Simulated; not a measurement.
# Cl_C in SiC: formation energy and charge states

Cl on a C site (Cl_C) in SiC (P6₃mc), in a supercell of 108 atoms. The total energies were computed with r²SCAN. Formation energies are given with chemical potentials of the pure elements. For C that is the C-rich limit. Other conditions shift all charge states alike, by an amount that depends on the compounds of Cl too. The solid line is the lowest formation energy, dotted lines continue each charge state, and the slope is the charge.

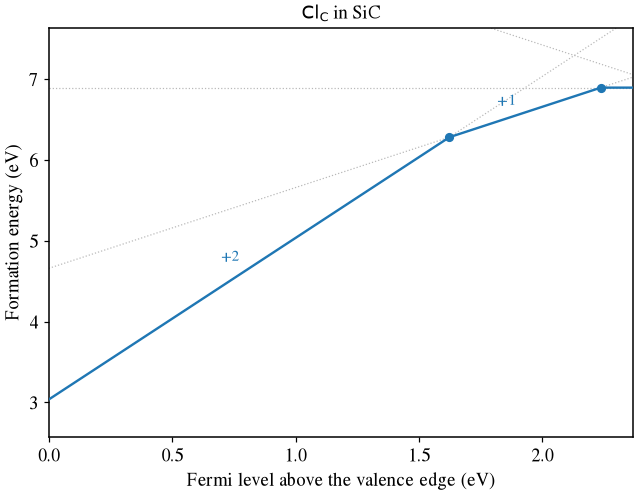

As the Fermi level rises through the gap, the lowest state goes +2 → +1 → 0. The transition levels are ε(+2/+1) = 1.62 eV and ε(+1/0) = 2.24 eV, counted from the valence edge. ε(+1/0) lies so close to a band edge that a cell of 108 atoms can't tell it from a shallow level. ε(0/−1) lies less than 0.2 eV outside the gap, too little to rule it out inside.

| charge state | formation energy at the valence edge (eV) | at the conduction edge (eV) |
| --- | --- | --- |
| +2 | 3.04 | 7.77 |
| +1 | 4.66 | 7.03 |
| 0 | 6.90 | 6.90 |
| −1 | 9.42 | 7.05 |

Charge states from +2 to −1 were run. Charged states carry corrections for the periodic images and the potential's zero, of up to 0.85 eV. The gap is 2.37 eV in r²SCAN, as a rule still less than the measured one. The chemical potential of Cl is that of the pure element; where a compound with the host's elements holds it more firmly, the true limit is lower, which raises all these energies alike and leaves the levels alone.

Wall times in the study that this comes from, which may hold more runs than are used here, all on 4 threads of Intel Xeon 6975P-C (Granite Rapids), shared host:

| run | level | formula | atoms | charge | k-mesh | cutoff | runs | wall time |
| --- | --- | --- | --- | --- | --- | --- | --- | --- |
| relaxation of atoms | r2SCAN | Si54C53Cl | 108 | -1 to +1 | 1×1×1 | 500 eV | 2 | 2.1 to 2.9 min each |
| relaxation of atoms | r2SCAN, spin-polarised | Si54C53Cl | 108 | -1 to +2 | 1×1×1 | 500 eV | 4 | 3.9 to 8.6 min each |
| relaxation of atoms and bands | r2SCAN | SiC | 12 | 0 | 3×3×1 | 500 eV | 1 | 26 s |
| SCF, from a saved state | r2SCAN | Si54C53Cl | 108 | -1 to +1 | 2×2×2 | 500 eV | 2 | 79 to 84 s each |
| SCF, from a saved state | r2SCAN, spin-polarised | Si54C53Cl | 108 | 0 | 2×2×2 | 500 eV | 5 | 3.1 to 4.2 min each |
| SCF and fields at the nuclei, from a saved state | r2SCAN, spin-polarised | Si54C53Cl | 108 | -1 to +2 | 2×2×2 | 500 eV | 4 | 3.3 to 3.5 min each |
| SCF and bands | r2SCAN | SiC | 12 | 0 | 6×6×2 | 500 eV | 1 | 24 s |
| place-levels (post-processing) | r2SCAN | Si54C53Cl | 108 | 0 | – | – | 1 | 0.68 s |

Each time is that of one step. Some steps read the files of earlier runs, which need not all be listed here.
